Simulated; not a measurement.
## The substitutional impurity Cl_O in SrO (Fm-3m) at charge −1

How does the lattice of SrO (Fm-3m) respond to Cl_O at charge −1, and which states lie at the filling edge? The model is a cell of 54 host atoms with 1 O taken out and 1 Cl put in.

Calculated with an electronic-structure code; plane-wave PAW DFT, r2SCAN; relaxation and single points of a defect supercell at fixed charge in a uniform background.

## 1. The structure

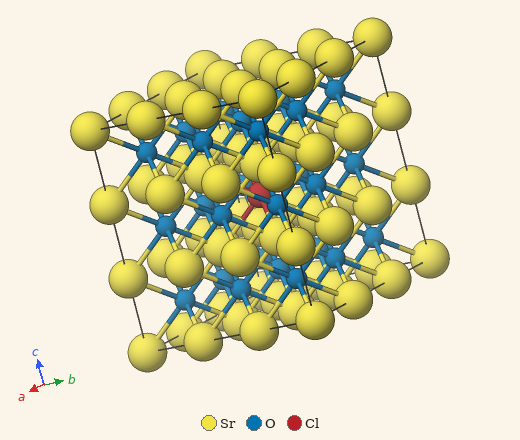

The starting structure, seen slightly off an axis (strontium yellow, oxygen blue, chlorine red). Bonds to atoms that aren't drawn are left out. Some periodic images of atoms are drawn too.

The cell holds 54 atoms: 27 Sr, 26 O and 1 Cl. Cell: a = 10.947 Å, b = 10.947 Å, c = 10.947 Å, α = 60.0°, β = 60.0°, γ = 60.0°. It derives from SrO (space group Fm-3m). Nearest the centre at fractional (0.667, 0.667, 0.333): Cl52 at 0.00 Å, Sr27 at 2.58 Å, Sr33 at 2.58 Å, Sr31 at 2.58 Å, Sr43 at 2.58 Å, Sr45 at 2.58 Å, Sr49 at 2.58 Å, O46 at 3.65 Å. The cell carries charge −1.

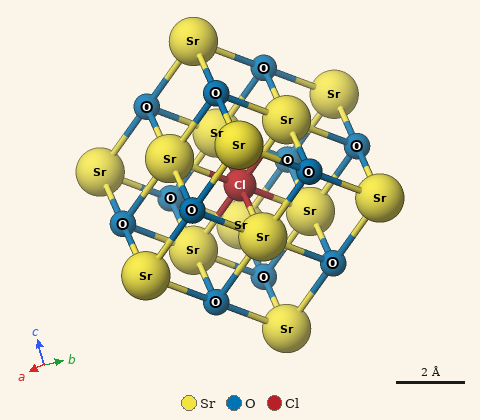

The atoms within 5 Å of the centre.

Known beforehand: the electronic dielectric constant, 3.86, and the static one, 21.43, computed on the host (DFPT, PBEsol, on the r2SCAN cell), and a cell off the functional's own equilibrium shifts the ionic part.

The cell's shortest repeat is 10.9 Å.

The run is spin-polarised, with the moment locked to 2 μB.

## 2. Relaxing the atoms, r2SCAN

Random displacements of about 0.05 Å break the site symmetry at the start, so that the relaxation can reach a distorted minimum if there is one. Forces are taken at one point at (¼, ¼, ¼). The cell holds 1 electron more than the neutral one, with a uniform background that keeps it neutral on the whole. The moment is locked at 2 μB to get this spin state; other moments, where tried, are runs of their own.

Input file qm1_M2.relax/input.yaml:

```yaml
crystal:
  lattice:
    - [0.0, 7.74040792, 7.74040792]
    - [7.74040792, 0.0, 7.74040792]
    - [7.74040792, 7.74040792, 0.0]
  atoms:
    - { symbol: Sr, position: [0.16666667, 0.16666667, 0.16666667] }
    - { symbol: O, position: [0.0, 0.0, 0.0] }
    - { symbol: Sr, position: [0.16666667, 0.16666667, 0.5] }
    - { symbol: O, position: [0.0, 0.0, 0.33333333] }
    - { symbol: Sr, position: [0.16666667, 0.16666667, 0.83333333] }
    - { symbol: O, position: [0.0, 0.0, 0.66666667] }
    - { symbol: Sr, position: [0.16666667, 0.5, 0.16666667] }
    - { symbol: O, position: [0.0, 0.33333333, 0.0] }
    - { symbol: Sr, position: [0.16666667, 0.5, 0.5] }
    - { symbol: O, position: [0.0, 0.33333333, 0.33333333] }
    - { symbol: Sr, position: [0.16666667, 0.5, 0.83333333] }
    - { symbol: O, position: [0.0, 0.33333333, 0.66666667] }
    - { symbol: Sr, position: [0.16666667, 0.83333333, 0.16666667] }
    - { symbol: O, position: [0.0, 0.66666667, 0.0] }
    - { symbol: Sr, position: [0.16666667, 0.83333333, 0.5] }
    - { symbol: O, position: [0.0, 0.66666667, 0.33333333] }
    - { symbol: Sr, position: [0.16666667, 0.83333333, 0.83333333] }
    - { symbol: O, position: [0.0, 0.66666667, 0.66666667] }
    - { symbol: Sr, position: [0.5, 0.16666667, 0.16666667] }
    - { symbol: O, position: [0.33333333, 0.0, 0.0] }
    - { symbol: Sr, position: [0.5, 0.16666667, 0.5] }
    - { symbol: O, position: [0.33333333, 0.0, 0.33333333] }
    - { symbol: Sr, position: [0.5, 0.16666667, 0.83333333] }
    - { symbol: O, position: [0.33333333, 0.0, 0.66666667] }
    - { symbol: Sr, position: [0.5, 0.5, 0.16666667] }
    - { symbol: O, position: [0.33333333, 0.33333333, 0.0] }
    - { symbol: Sr, position: [0.5, 0.5, 0.5] }
    - { symbol: O, position: [0.33333333, 0.33333333, 0.33333333] }
    - { symbol: Sr, position: [0.5, 0.5, 0.83333333] }
    - { symbol: O, position: [0.33333333, 0.33333333, 0.66666667] }
    - { symbol: Sr, position: [0.5, 0.83333333, 0.16666667] }
    - { symbol: O, position: [0.33333333, 0.66666667, 0.0] }
    - { symbol: Sr, position: [0.5, 0.83333333, 0.5] }
    - { symbol: O, position: [0.33333333, 0.66666667, 0.33333333] }
    - { symbol: Sr, position: [0.5, 0.83333333, 0.83333333] }
    - { symbol: O, position: [0.33333333, 0.66666667, 0.66666667] }
    - { symbol: Sr, position: [0.83333333, 0.16666667, 0.16666667] }
    - { symbol: O, position: [0.66666667, 0.0, 0.0] }
    - { symbol: Sr, position: [0.83333333, 0.16666667, 0.5] }
    - { symbol: O, position: [0.66666667, 0.0, 0.33333333] }
    - { symbol: Sr, position: [0.83333333, 0.16666667, 0.83333333] }
    - { symbol: O, position: [0.66666667, 0.0, 0.66666667] }
    - { symbol: Sr, position: [0.83333333, 0.5, 0.16666667] }
    - { symbol: O, position: [0.66666667, 0.33333333, 0.0] }
    - { symbol: Sr, position: [0.83333333, 0.5, 0.5] }
    - { symbol: O, position: [0.66666667, 0.33333333, 0.33333333] }
    - { symbol: Sr, position: [0.83333333, 0.5, 0.83333333] }
    - { symbol: O, position: [0.66666667, 0.33333333, 0.66666667] }
    - { symbol: Sr, position: [0.83333333, 0.83333333, 0.16666667] }
    - { symbol: O, position: [0.66666667, 0.66666667, 0.0] }
    - { symbol: Sr, position: [0.83333333, 0.83333333, 0.5] }
    - { symbol: Cl, position: [0.66666667, 0.66666667, 0.33333333] }
    - { symbol: Sr, position: [0.83333333, 0.83333333, 0.83333333] }
    - { symbol: O, position: [0.66666667, 0.66666667, 0.66666667] }
  host:
    repeats: [3, 3, 3]
    atoms:
      - { symbol: Sr, position: [0.5, 0.5, 0.5] }
      - { symbol: O, position: [0.0, 0.0, 0.0] }
total_charge: -1
basis:
  ecutwfc: 500
  xc_grid: 2
hamiltonian:
  xc: r2scan
  pseudopotentials: { kind: paw, paw: { folder: soft_1 } }
kpoints:
  mp_grid: { grid: [1, 1, 1], shift: [0.25, 0.25, 0.25] }
magnetization:
  spin_polarized: true
  initial_magnetization: 2
  spin_locking: { lock_magnetization: hard }
scf:
  occupations: { method: fixed }
  max_iter: 60
output:
  forces: true
  charged_corrections:
    epsilon: 3.86
    static_epsilon: 21.43
    defect_position: [0.666667, 0.666667, 0.333333]
relax:
  f_tol: 0.02
  max_steps: 80
  random_displacement: { amplitude: 0.05, seed: 6346 }
checkpoint:
  write: "../qm1_M2.relax.run"
  compress: false
  write_wavefunctions: true
  write_every: 100000
```

Started as:

```bash
> dft run input.yaml --threads 4 --pin off --max-ram 15073MiB --backend cpu --events-out ev --progress --plain --runs-dir out
```

Numbers of over 12 decimals in the logs are rounded to 6 here.

The log of the run:

```text
[... repeated set-up lines and file paths are left out, and long positions are rounded to six places ...]
Warning: This run holds its total moment fixed (magnetization.spin_locking.lock_magnetization: hard) and mixes its density by anderson or broyden (scf.mixing.algorithm, typed or taken by auto). [...]
Engine: dft, aarch64-unknown-linux-gnu
Pseudopotentials: kind: paw
Pseudopotential: Sr, paw, valence charge 10, recommended cutoff 500 eV (meta_gga), soft_1/Sr.paw
Pseudopotential: O, paw, valence charge 6, recommended cutoff 500 eV (meta_gga), soft_1/O.paw
Pseudopotential: Cl, paw, valence charge 7, recommended cutoff 500 eV (meta_gga), soft_1/Cl.paw
Functional definition: r2SCAN
  parameter k0 = 0.174
  parameter k1 = 0.065
  parameter a1 = 4.9479
  exchange = r2scan_x(k0 = k0, k1 = k1, a1 = a1)
  correlation = r2scan_c
Crystal: 54 atoms, lattice volume = 927.516 Å³
Basis set: ecut = 500 eV, 23505 PW (Γ), exchange–correlation on 160×160×160 points (8 copies of the dense FFT grid, shifted against one another)
Bands: 272, of which v1, the nominal top of the filled ones, is band 217 counted from 1 (216 counted from 0)
Symmetry: 1 space group operations
k-points: 1
Non-local potential: Sr, projectors of the file, l = 0: 3, l = 1: 2, l = 2: 2
Non-local potential: O, projectors of the file, l = 0: 2, l = 1: 2, l = 2: 1
Non-local potential: Cl, projectors of the file, l = 0: 2, l = 1: 2, l = 2: 1
PAW form: soft (Blöchl's): semilocal exchange-correlation on the pseudo side does not see the compensation charge
PAW frozen core: Sr, regenerated for the run's functional (the file was generated under x = pbe(κ = 0.804, μ = 0.219515), c = pbe(β = 0.066725))
PAW frozen core: O, regenerated for the run's functional (the file was generated under x = pbe(κ = 0.804, μ = 0.219515), c = pbe(β = 0.066725))
PAW frozen core: Cl, regenerated for the run's functional (the file was generated under x = pbe(κ = 0.804, μ = 0.219515), c = pbe(β = 0.066725))
PAW one-centre angular grid: Sr, 302 points (default); XC on 160 Gauss nodes
PAW one-centre angular grid: O, 302 points (default); XC on 160 Gauss nodes
PAW one-centre angular grid: Cl, 302 points (default); XC on 160 Gauss nodes
Initial density: superposition of atomic densities (chi_scale 0.1, normalization cell, long waves kept (reshape's long-wave potential 0.05 eV rms))
Starting moments: Σ|m| = 2 μB on 54 of 54 sites
Initial wavefunctions: pseudopotential atomic-orbital guess
Functional: x = r2scan, c = r2scan; τ floored in thin density (d = 2e-4 eV/Å³)
SCF iter   1: F=—  HF=-111932.688429 eV  |F-HF|=—  |Δ(HF+E_count)|=         —  Δρ=3.96e-2 (↑3.96e-2 ↓3.82e-2)  dr2=4.50e1  dr2_τ=4.87e-1  dr2_m=3.23e-2  M=2.000 μB ∫|m|=2.007 μB  β_m=1.20  ethr=3.10e-3  ⟨swp⟩=15.0  Hψ=3226  notcnv=0  defer=104
preconditioner: auto → Resta (q_TF=auto, 2.404 Å⁻¹)  ε∞=3.2  [insulator: Δε(μ)=0.028 eV  Ē_g=15.998 eV  n_scr=228 (ndim 8)  ℏωp=23.8 eV  f_vac=0.000  ε∞_Penn≈3.2]
spin=Collinear: Resta preconditioning applied to the charge; magnetization (m = ρ↑ − ρ↓) channel mixes plain (no charge-response kernel on spin).
SCF iter   2: F=—  HF=-111929.412744 eV  |F-HF|=—  |Δ(HF+E_count)|=    3.28e0  Δρ=1.58e-2 (↑1.58e-2 ↓1.56e-2)  dr2=9.54e0  dr2_τ=1.82e-1  dr2_m=2.03e-3  M=2.000 μB ∫|m|=2.124 μB  β_m=1.20  ethr=3.10e-3  ⟨swp⟩=4.5  Hψ=965  notcnv=0  defer=102  κ⁻¹=1.0e0(r=1)
SCF iter   3: F=—  HF=-111929.682506 eV  |F-HF|=—  |Δ(HF+E_count)|=   2.70e-1  Δρ=9.81e-3 (↑9.81e-3 ↓9.80e-3)  dr2=4.30e0  dr2_τ=3.27e-2  dr2_m=5.02e-4  M=2.000 μB ∫|m|=2.173 μB  β_m=1.20  ethr=2.20e-3  ⟨swp⟩=3.5  Hψ=697  notcnv=0  defer=104  κ⁻¹=3.5e-2(r=2)
SCF iter   4: F=—  HF=-111930.841819 eV  |F-HF|=—  |Δ(HF+E_count)|=    1.16e0  Δρ=3.81e-3 (↑3.81e-3 ↓3.79e-3)  dr2=6.32e-1  dr2_τ=4.65e-3  dr2_m=4.23e-4  M=2.000 μB ∫|m|=2.186 μB  β_m=1.20  ethr=9.90e-4  ⟨swp⟩=5.5  Hψ=914  notcnv=0  defer=105  κ⁻¹=7.4e-3(r=3)
SCF iter   5: F=—  HF=-111930.948675 eV  |F-HF|=—  |Δ(HF+E_count)|=   1.07e-1  Δρ=1.99e-3 (↑1.99e-3 ↓1.99e-3)  dr2=1.30e-1  dr2_τ=1.56e-3  dr2_m=1.94e-4  M=2.000 μB ∫|m|=2.178 μB  β_m=1.20  ethr=1.46e-4  ⟨swp⟩=3.5  Hψ=818  notcnv=0  defer=106  κ⁻¹=1.7e-3(r=4)
SCF iter   6: F=—  HF=-111930.974494 eV  |F-HF|=—  |Δ(HF+E_count)|=   2.58e-2  Δρ=8.05e-4 (↑8.05e-4 ↓7.77e-4)  dr2=1.86e-2  dr2_τ=2.83e-4  dr2_m=8.58e-5  M=2.000 μB ∫|m|=2.193 μB  β_m=1.20  ethr=3.00e-5  ⟨swp⟩=5.0  Hψ=933  notcnv=0  defer=106  κ⁻¹=1.2e-4(r=5)
SCF iter   7: F=—  HF=-111930.979863 eV  |F-HF|=—  |Δ(HF+E_count)|=   5.37e-3  Δρ=3.57e-4 (↑3.23e-4 ↓3.57e-4)  dr2=3.48e-3  dr2_τ=6.70e-5  dr2_m=8.63e-5  M=2.000 μB ∫|m|=2.194 μB  β_m=1.20  ethr=4.29e-6  ⟨swp⟩=4.0  Hψ=798  notcnv=0  defer=106  κ⁻¹=8.1e-5(r=6)
SCF iter   8: F=—  HF=-111930.983625 eV  |F-HF|=—  |Δ(HF+E_count)|=   3.76e-3  Δρ=1.54e-4 (↑1.54e-4 ↓1.29e-4)  dr2=6.73e-4  dr2_τ=1.07e-5  dr2_m=1.26e-5  M=2.000 μB ∫|m|=2.190 μB  β_m=1.20  ethr=8.03e-7  ⟨swp⟩=4.0  Hψ=909  notcnv=0  defer=106  κ⁻¹=1.4e-5(r=7)
SCF iter   9: F=—  HF=-111930.983734 eV  |F-HF|=—  |Δ(HF+E_count)|=   1.09e-4  Δρ=1.19e-4 (↑1.19e-4 ↓1.02e-4)  dr2=4.68e-4  dr2_τ=4.81e-6  dr2_m=2.59e-6  M=2.000 μB ∫|m|=2.189 μB  β_m=1.20  ethr=1.55e-7  ⟨swp⟩=2.0  Hψ=752  notcnv=0  defer=106  κ⁻¹=1.5e-6(r=8)
SCF iter  10: F=—  HF=-111930.983809 eV  |F-HF|=—  |Δ(HF+E_count)|=   7.51e-5  Δρ=5.80e-5 (↑5.17e-5 ↓5.80e-5)  dr2=1.38e-4  dr2_τ=1.23e-6  dr2_m=1.17e-6  M=2.000 μB ∫|m|=2.188 μB  β_m=1.20  ethr=1.08e-7  ⟨swp⟩=3.5  Hψ=969  notcnv=0  defer=106  κ⁻¹=4.0e-6(r=8)
SCF iter  11: F=—  HF=-111930.983852 eV  |F-HF|=—  |Δ(HF+E_count)|=   4.23e-5  Δρ=3.10e-5 (↑3.10e-5 ↓2.51e-5)  dr2=3.80e-5  dr2_τ=2.64e-7  dr2_m=1.39e-6  M=2.000 μB ∫|m|=2.187 μB  β_m=1.20  ethr=3.18e-8  ⟨swp⟩=3.0  Hψ=836  notcnv=0  defer=106  κ⁻¹=2.7e-6(r=8)
SCF iter  12: F=—  HF=-111930.983862 eV  |F-HF|=—  |Δ(HF+E_count)|=   1.04e-5  Δρ=2.69e-5 (↑2.69e-5 ↓1.96e-5)  dr2=3.20e-5  dr2_τ=1.23e-7  dr2_m=4.36e-7  M=2.000 μB ∫|m|=2.187 μB  β_m=1.20  ethr=8.75e-9  ⟨swp⟩=3.0  Hψ=755  notcnv=0  defer=106  κ⁻¹=3.2e-6(r=8)
SCF iter  13: F=—  HF=-111930.983867 eV  |F-HF|=—  |Δ(HF+E_count)|=   4.79e-6  Δρ=1.64e-5 (↑1.64e-5 ↓1.33e-5)  dr2=1.36e-5  dr2_τ=5.82e-8  dr2_m=2.06e-7  M=2.000 μB ∫|m|=2.186 μB  β_m=1.20  ethr=7.36e-9  ⟨swp⟩=3.0  Hψ=964  notcnv=0  defer=106  κ⁻¹=8.6e-6(r=8)
SCF iter  14: F=—  HF=-111930.983868 eV  |F-HF|=—  |Δ(HF+E_count)|=   7.61e-7  Δρ=1.26e-5 (↑1.26e-5 ↓1.05e-5)  dr2=5.35e-6  dr2_τ=4.86e-8  dr2_m=1.13e-7  M=2.000 μB ∫|m|=2.186 μB  β_m=1.20  ethr=2.30e-9  ⟨swp⟩=6.0  Hψ=1887  notcnv=0  κ⁻¹=7.8e-5(r=8)
[...]
SCF iter   4: F=—  HF=-111932.791640 eV  |F-HF|=—  |Δ(HF+E_count)|=   3.99e-5  Δρ=2.02e-5 (↑1.94e-5 ↓2.02e-5)  dr2=1.06e-5  dr2_τ=2.01e-7  dr2_m=3.01e-8  M=2.000 μB ∫|m|=2.274 μB  β_m=1.20  ethr=2.76e-8  ⟨swp⟩=2.0  Hψ=763  notcnv=0  defer=96  κ⁻¹=1.8e-3(r=3)
SCF iter   5: F=—  HF=-111932.793406 eV  |F-HF|=—  |Δ(HF+E_count)|=   1.77e-3  Δρ=1.05e-5 (↑1.05e-5 ↓1.05e-5)  dr2=3.61e-6  dr2_τ=4.71e-8  dr2_m=1.96e-9  M=2.000 μB ∫|m|=2.274 μB  β_m=1.20  ethr=2.44e-9  ⟨swp⟩=3.0  Hψ=894  notcnv=0  defer=95  κ⁻¹=2.3e-4(r=4)
SCF iter   6: F=—  HF=-111932.793406 eV  |F-HF|=—  |Δ(HF+E_count)|=   3.89e-7  Δρ=2.45e-6 (↑2.42e-6 ↓2.45e-6)  dr2=2.34e-7  dr2_τ=3.54e-9  dr2_m=7.50e-9  M=2.000 μB ∫|m|=2.274 μB  β_m=1.20  ethr=8.31e-10  ⟨swp⟩=2.0  Hψ=779  notcnv=0  defer=95  κ⁻¹=3.1e-5(r=5)
SCF iter   7: F=—  HF=-111932.793407 eV  |F-HF|=—  |Δ(HF+E_count)|=   3.51e-8  Δρ=1.97e-6 (↑1.97e-6 ↓1.90e-6)  dr2=8.31e-8  dr2_τ=1.51e-9  dr2_m=5.88e-10  M=2.000 μB ∫|m|=2.274 μB  β_m=1.20  ethr=2.30e-11  ⟨swp⟩=4.5  Hψ=1666  notcnv=0  κ⁻¹=8.3e-6(r=6)
SCF iter   8: F=—  HF=-111932.793407 eV  |F-HF|=—  |Δ(HF+E_count)|=   1.91e-8  Δρ=1.10e-6 (↑1.02e-6 ↓1.10e-6)  dr2=2.00e-8  dr2_τ=4.30e-10  dr2_m=5.20e-10  M=2.000 μB ∫|m|=2.274 μB  β_m=1.20  ethr=1.91e-11  ⟨swp⟩=4.0  Hψ=1467  notcnv=0  κ⁻¹=3.7e-6(r=7)
SCF iter   9: F=-111932.793407 eV  HF=-111932.793407 eV  |F-HF|=9.75e-10  |Δ(HF+E_count)|=   2.40e-9  Δρ=3.62e-7 (↑3.62e-7 ↓3.58e-7)  dr2=2.79e-9  dr2_τ=6.33e-11  dr2_m=4.43e-11  M=2.000 μB ∫|m|=2.274 μB  ethr=4.60e-12  ⟨swp⟩=3.0  Hψ=1216  notcnv=0
SCF 5 converged in 9 iterations: F = -111932.793407 eV  dr2 = 2.79e-9
relax step   5: F+E_penalty+E_count = -111932.79340653 eV  Δ(F+E_penalty+E_count) = -1.270e-3 eV  max|allowed force component| = 7.594e-3 eV/Å  Δτ_max = 0.0061 Å  (9 SCF iters, accepted)
NSCF: frozen V_eff on 1 k-points
the band table was solved once a step of the walk had ended and its energy, with any forces and stress, was formed, with the checks that follow a solve (2890 applications of the Hamiltonian). They found nothing against the state; [...]
iter 1 solved again at ethr=1.00e-12 eV; its pass at ethr=3.10e-3 eV (dr2=2.95e-9 eV) is discarded
SCF iter   1: F=—  HF=-111932.793407 eV  |F-HF|=—  |Δ(HF+E_count)|=         —  Δρ=3.63e-7 (↑3.63e-7 ↓3.58e-7)  dr2=2.83e-9  dr2_τ=6.28e-11  dr2_m=4.42e-11  M=2.000 μB ∫|m|=2.274 μB  β_m=1.20  ethr=1.00e-12  ⟨swp⟩=2.0  Hψ=1937  notcnv=0
SCF iter   2: F=-111932.793407 eV  HF=-111932.793407 eV  |F-HF|=6.40e-10  |Δ(HF+E_count)|=  5.38e-10  Δρ=2.66e-7 (↑2.58e-7 ↓2.66e-7)  dr2=1.58e-9  dr2_τ=2.98e-11  dr2_m=3.10e-12  M=2.000 μB ∫|m|=2.274 μB  ethr=1.00e-12  ⟨swp⟩=2.0  Hψ=927  notcnv=0
SCF 6 converged in 2 iterations: F = -111932.793407 eV  dr2 = 1.58e-9
NSCF: frozen V_eff on 1 k-points
the band table was solved once a step of the walk had ended and its energy, with any forces and stress, was formed, with the checks that follow a solve (1937 applications of the Hamiltonian). They found nothing against the state; [...]
SCF converged after 2 iterations
Stability not checked: this state was not tested for a lower state beside it, because the mixer in use, unlike msr1, does not test its closes by its own steps (another_mixer; see scf.mixing.algorithm and scf.lower_state_search)
Magnetization: 2.0000 μB (218.0000 up, 216.0000 down)
Absolute magnetization: 2.2622 μB (∫|ρ↑−ρ↓|, with the PAW one-centre terms)
Spin contamination: 0.0010 ħ² per cell (⟨S²⟩ above its minimum at these occupations)
Per-site moments (μB) at R_I (Å): [(0.019006, 1.061239), (-0.00232697, 0.995662), (0.019012, 1.061169), [... 51 left out ...]
Free energy (F): -111932.793407 eV
Harris-Foulkes:  -111932.793407 eV  (|F-HF|=6.40e-10)
Internal energy: -111932.793407 eV  (E = F + TS)
E sigma→0 (E₀):  -111932.793407 eV
Fermi energy:    11.733213 (↑ 11.733213, ↓ 7.565864) eV
--- Per-component energies (eV) ---
  E_band       = -1859.436971
  E_kinetic    = 10969.402489
  E_local      = -23751.874977  (includes V_loc(G=0)·N_el)
  E_nonlocal   = 7652.277976
  E_hartree    = 6335.215553
  E_xc         = -6474.444511
  E_vxc        = -7490.383910  (∫ρ·V_xc dr)
  E_paw        = -78163.855973  (= ΣΔE_a)
  E_vpaw       = -2335.817905  (= ΣTr[D̂ρ^β])
  E_aug_tail   = 0.007274  (compensation charges beyond the density's cutoff)
  E_vtau       = 426.520910  (kinetic-family band-sum trace: ∫τ·v_τ [+ j·A + Jᵃ·Aᵃ] dr)
  E_ewald      = -28494.611384
  E_core_change = -4.909853  (= ΣΔE_core)
  E_smearing   = -0.000000  (= −TS)
  E_closure    = -0.000000  (closes the sum)
  E_deformation_potential = -18.712025  (in the stress; not in F)
  Σ components = -111932.793407   (vs F -111932.793407, Δ=0.00e0)
--- Forces (eV/Å), atoms counted from 1 ---
  atom   1  Sr     0.00140786    -0.00088324    -0.00157302
  atom   2  O     -0.00064563     0.00026049    -0.00091056
  [... 24 atoms left out ...]
  atom  27  Sr     0.00156199     0.00012272     0.00166252
  [... 3 atoms left out ...]
  atom  31  Sr     0.00057172    -0.00023574     0.00196134
  [... 1 atom left out ...]
  atom  33  Sr    -0.00423918    -0.00124121    -0.00268636
  [... 2 atoms left out ...]
  atom  36  O     -0.00485843     0.00131114     0.00441977
  [... 6 atoms left out ...]
  atom  43  Sr     0.00140912    -0.00166759     0.00030795
  [... 1 atom left out ...]
  atom  45  Sr    -0.00111226     0.00108853    -0.00217611
  [... 2 atoms left out ...]
  atom  48  O      0.00365730    -0.00153489     0.00301040
  atom  49  Sr    -0.00129372    -0.00147335    -0.00117794
  [... 2 atoms left out ...]
  atom  52  Cl    -0.00000478    -0.00005383     0.00003808
  [... 1 atom left out ...]
  atom  54  O      0.00071354     0.00112387    -0.00002018
  max |Σ_I F_I| component: 1.45e-4 eV/Å
--- Charged-cell corrections in eV (Makov–Payne, q = -1.000 e, ε = 21.430) ---
  F (periodic)     = -111932.793407  (uncorrected; the corrections below are reported, never added to it)
  E_corr1          = +0.099502  (monopole, q²α_M/2εL)
  F Makov-Payne    = -111932.693904  (F + E_corr1; no measured alignment; for a localised charge, not one spread in a band: unchecked)
  no potential alignment in this run, which stands beside a crystal: run the host's input off dft write-host-input, and read the two finished runs by dft place-levels (neither reads a slab, a wire or a sheet, whose cell leaves a vacuum)
--- Band table (eV) ---
  k-point 0 ↑: bands = ["-25.7605", "-25.7263", "-25.7200", "-25.7195", [... 264 left out ...] "15.5979", "15.7016", "15.9648", "15.9883"]
  k-point 0 ↓: bands = ["-25.7352", "-25.7007", "-25.6942", "-25.6937", [... 264 left out ...] "15.6671", "15.7570", "16.0269", "16.0654"]
--- Relaxed structure (5 steps of the walk, 5 accepted, 0 SCFs on fresh bases) ---
  F+E_penalty+E_count = -111932.79340653 eV   max|allowed force component| = 7.594e-3 eV/Å
  atoms:
    - { symbol: Sr, position: [0.166021, 0.166602, 0.167967] }
    - { symbol: O, position: [0.002182, 0.002858, -0.002717] }
    [... 24 atoms left out ...]
    - { symbol: Sr, position: [0.486530, 0.487091, 0.513772] }
    [... 3 atoms left out ...]
    - { symbol: Sr, position: [0.486505, 0.847499, 0.153448] }
    [... 1 atom left out ...]
    - { symbol: Sr, position: [0.485946, 0.846978, 0.513184] }
    [... 2 atoms left out ...]
    - { symbol: O, position: [0.333064, 0.667061, 0.666606] }
    [... 6 atoms left out ...]
    - { symbol: Sr, position: [0.846915, 0.487079, 0.153456] }
    [... 1 atom left out ...]
    - { symbol: Sr, position: [0.846309, 0.486572, 0.513189] }
    [... 2 atoms left out ...]
    - { symbol: O, position: [0.666426, 0.333734, 0.666516] }
    - { symbol: Sr, position: [0.846269, 0.846937, 0.152874] }
    [... 2 atoms left out ...]
    - { symbol: Cl, position: [0.666394, 0.667006, 0.333335] }
    [... 1 atom left out ...]
    - { symbol: O, position: [0.667041, 0.667695, 0.665489] }
```

Run time: 5.4 min. Hardware: 4 threads of Arm Neoverse V1, shared host; peak memory 3.9 GiB.

(Part 1 of 2 ends here.)

[Logs are printed without paths, hosts, clocks, repeated set-up lines and the standing remarks that a program may print on its own settings, such as how far it seeks lower states.]

[Hosts, paths, dates, database ids (printed as entryN), source tags and the programs' standing remarks are cut or masked in the printed files.]

[A defect's name tells the site on which it was built; relaxed atoms can leave that site.]

[For some hosts the program warned that the k-mesh of the response run may be too coarse for force constants and the static dielectric constant; such warnings are not shown here.]
